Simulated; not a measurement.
The input:

```
crystal:
  lattice:
    - [3.1238081657, 0.0, 0.0]
    - [-1.5619040829, 2.705297228, 0.0]
    - [0.0, 0.0, 15.3093595579]
  atoms:
    - { symbol: Si, position: [0.0, 0.0, 0.8734447587] }
    - { symbol: Si, position: [0.3333333333, 0.6666666667, 0.7085414351] }
    - { symbol: Si, position: [0.6666666667, 0.3333333333, 0.5436422736] }
    - { symbol: Si, position: [0.0, 0.0, 0.3786757606] }
    - { symbol: Si, position: [0.6666666667, 0.3333333333, 0.0381862847] }
    - { symbol: Ge, position: [0.3333333333, 0.6666666667, 0.2077037535] }
    - { symbol: C, position: [0.0, 0.0, 0.9974299159] }
    - { symbol: C, position: [0.3333333333, 0.6666666667, 0.8325092921] }
    - { symbol: C, position: [0.6666666667, 0.3333333333, 0.6676134806] }
    - { symbol: C, position: [0.0, 0.0, 0.5027007503] }
    - { symbol: C, position: [0.3333333333, 0.6666666667, 0.3385044326] }
    - { symbol: C, position: [0.6666666667, 0.3333333333, 0.1610478624] }
basis:
  ecutwfc: 420
kpoints:
  mp_grid: { grid: [12, 12, 2] }
  band_path:
    path:
      - [[0.0, 0.0, 0.0], [0.5, 0.0, 0.0], [0.33333333, 0.33333333, 0.0], [0.0, 0.0, 0.0], [0.0, 0.0, 0.5], [0.5, 0.0, 0.5], [0.33333333, 0.33333333, 0.5], [0.0, 0.0, 0.5]]
      - [[0.5, 0.0, 0.5], [0.5, 0.0, 0.0]]
      - [[0.33333333, 0.33333333, 0.5], [0.33333333, 0.33333333, 0.0]]
    npoints: 10
hamiltonian:
  xc: pbe
scf:
  occupations: { method: gaussian, width: 0.02 }
  n_extra_bands: 30
output:
  forces: true
  stress: true
  eigenvalues: true
  populations: true
  dos: { projected: true, de: 0.02, nscf_kmesh: { grid: [18, 18, 3] } }
  bader: false
  write_density: true
  write_potential: true
  elf: true
  volumetric_format: npy
```

Run as:
```bash
dft run input.yaml --threads 1 --pin off --max-ram 2560MiB --backend cpu --events-out ev --progress --plain --runs-dir out
```

Predict the main features of the band structure. The path is Γ–M–K–Γ–A–L–H–A|L–M|H–K.

The material is gapped. The gap along this path is 1.19 eV and indirect, from the valence-band top at Γ to the conduction-band bottom at M; the smallest direct gap is 2.48 eV, at M. Two bands meet at the valence-band top at Γ: it is doubly degenerate (spin aside). The top valence band spans 2.8 eV and the lowest conduction band 4.0 eV. The direct gaps are 6.66 eV at H, 5.76 eV at K and 4.71 eV at Γ.

The structure is an invented one, so it need not be a known or stable phase.

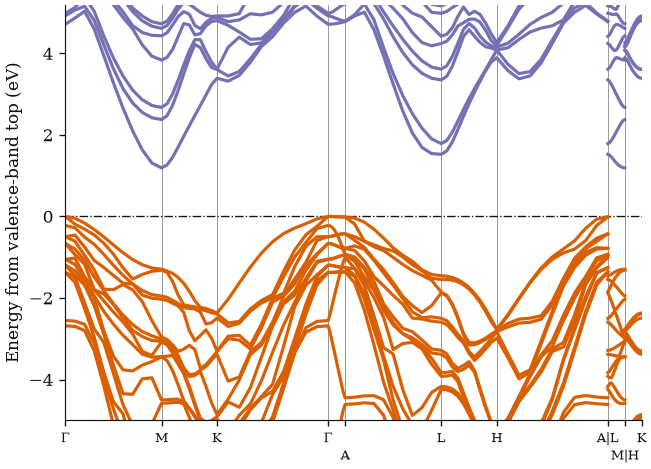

Band structure. Energies are counted from the top of the valence band.

Time and hardware: the PBE single point behind this (12 atoms in its input) took 3.9 min on one thread of AMD EPYC (Zen 3), with a peak memory of 0.72 GiB. The host was shared with other jobs. The program was a development build.
